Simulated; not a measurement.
```
Sm Se O
1.0
     3.91600    0.00000    0.00000
    -1.95800    3.39136    0.00000
     0.00000    0.00000    6.91200
Sm Se O
2 1 2
Direct
  0.66667 0.33333 0.71000
  0.33333 0.66667 0.29000
  0.00000 0.00000 0.00000
  0.66667 0.33333 0.38000
  0.33333 0.66667 0.62000
```

Space group P-3m1; computed pressure about 3 GPa in this cell; the SCF solution may not be the lowest one; no Hubbard U on the f states and no spin–orbit coupling; the program warned that an open shell was started evenly filled; spin-polarised.

These are results of Kohn-Sham DFT of a periodic cell, PBE, built-in PAW, not measurements.

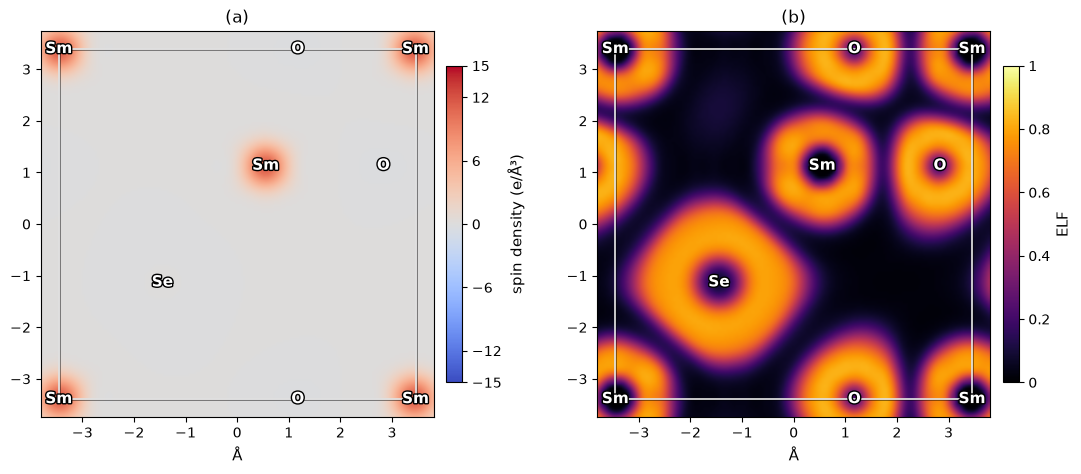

Sm2SeO2. (a) spin density; (b) electron localisation function on the (110) plane of the conventional cell.

Core electrons are frozen (PAW), and the valence fields are smoothed inside the atomic spheres.

Read the bonding off the picture.

Answer.
- Atoms in the plane: Sm, Se and O.
- Sm–O (2.28 Å): the ELF peaks at about 0.85 in the valence shell of O, 0.6 Å from its nucleus, and drops to about 0.20 between the two atoms: no shared electron pair shows on this line.
- Sm–Se (3.02 Å): the ELF is about 0.20 at the midpoint; no shared electron pair shows on this line.
- Sm–O (2.34 Å): the ELF peaks at about 0.85 in the valence shell of O, 0.6 Å from its nucleus, and drops to about 0.15 between the two atoms (no localised pair shows between them).
- The features right at Sm lie inside the PAW spheres, where the map follows smoothed inner orbitals and isn't to be read closely.
- The spin density sits on Sm: +5.0 μB (×2) in one cell of 5 atoms, with smaller moments on Se (up to −0.21 μB) and O (up to −0.12 μB): parallel moments (a ferromagnetic arrangement) in this solution. The cell of the calculation (5 atoms) carries 10.0 μB of net spin moment.

Time and hardware: the PBE single point behind this (5 atoms in its input) took 25 s of wall time on 2 threads of Arm Neoverse V2, with a peak memory of 0.51 GiB. The command was `dft run input.yaml --threads 2 --pin off --max-ram 5120MiB --backend cpu --events-out ev --progress --plain --runs-dir out`. The host was shared, and the program was a development build.
